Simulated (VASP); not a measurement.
# ZrC: density of states

ZrC in the cubic space group Fm3̄m; a = 4.671 Å. A PBEsol calculation by VASP (12 × 12 × 12 k-points). The cell was relaxed with PBEsol. Zero is the Fermi level.

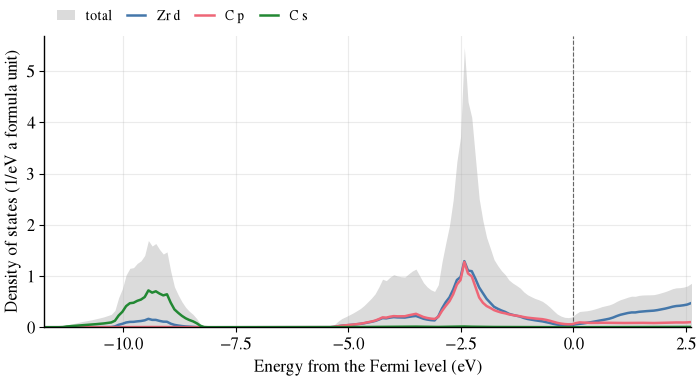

At the Fermi level there are 0.21 states per eV and formula unit. That is little: over the 2 eV below, the mean is 0.74, so the Fermi level sits in a dip. Free of electron–phonon enhancement, the electronic heat capacity that goes with it has γ = 0.50 mJ/(mol K²). The filled states reach without a break from zero down to about −5.3 eV and hold 6 electrons a formula unit. The next group, from −11.3 to −8.3 eV, holds 2 electrons: mainly C s (about 40 %). The run's other 8 electrons a formula unit lie deeper. The curves by orbital and the shares of the total count only what lies inside spheres round the atoms; the rest lies between them.

Cost of the run (VASP, SCF and DOS, PBEsol, ZrC, 2 atoms, k-mesh 12×12×12, cutoff 520 eV): 10 s of wall time on 2 MPI ranks of Intel Xeon 6975P-C (Granite Rapids), shared host.
